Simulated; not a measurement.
# BN: electron bands

BN, trigonal, space group R3m (No. 160); a = 2.489 Å and c = 9.664 Å. The plot shows bands calculated with the LDA functional (a plane-wave cutoff of 1143 eV and 9 × 9 × 9 k-points). Dots are the computed points. Zero is the top of the valence band.

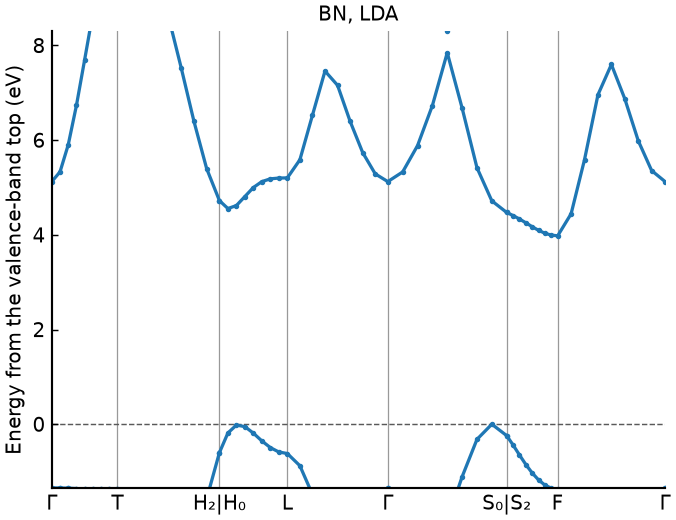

**Where on the path does the valence band peak?** Between S₀ and Γ (about 12 % of the way from S₀).

**Where does the lowest empty state lie?** At F.

**Is the gap on this path direct, and how large is it?** Indirect, 3.98 eV; the smallest vertical gap is 4.64 eV.

LDA as a rule gives too small a gap, so the measured one is probably larger.

What the underlying runs cost (LDA, BN, 2 atoms, k-mesh 9×9×9, cutoff 1142.9 eV), all on 4 threads of Arm Neoverse V1, shared host:

| run | dense mesh | wall time |
| --- | --- | --- |
| relaxation of atoms | – | 2.1 s |
| SCF, dense-mesh levels and bands, from a saved state | 12×12×12 | 4.1 s |
